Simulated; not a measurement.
# Lu₂Te₃: crystal structure

Lu₂Te₃, orthorhombic, space group Fddd (No. 70), with a = 8.584 Å, b = 12.104 Å and c = 25.645 Å. Cell and atoms were relaxed with r²SCAN.

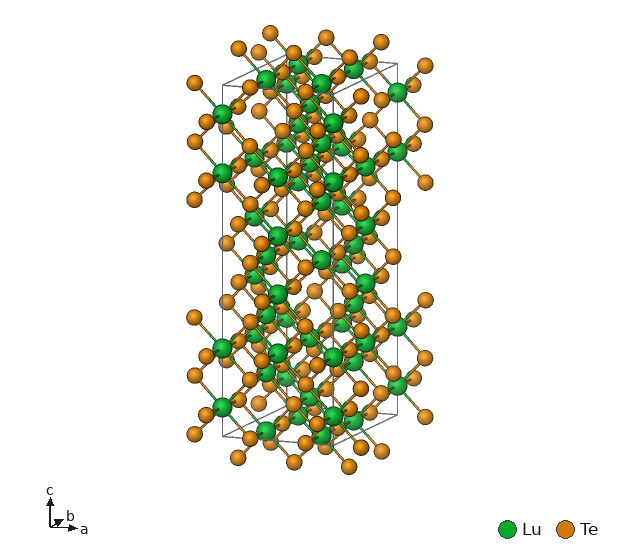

The frame is the conventional cell. Atoms beyond the cell are drawn where they complete the neighbours of those inside.

## Exercises

1. By how many Te atoms is Lu surrounded, and in which shape?
2. And seen from Te: to which atoms is it bound?
3. Which formula do these two numbers give?

## Answers

1. Six Te, at the corners of an octahedron, 3.01–3.04 Å away.
2. To four Lu.
3. Each Lu has 6 bonds to Te and each Te has 4 to Lu, so there are 6/4 Te for each Lu: Lu₂Te₃.

The structure is taken as given: this run doesn't tell whether it is the form that the compound takes at room conditions.

Cost of the run (cell relaxation, r2SCAN, Lu2Te3, 20 atoms, k-mesh 4×4×4, cutoff 500 eV): 9.3 min of wall time on 4 threads of Arm Neoverse V1, shared host.
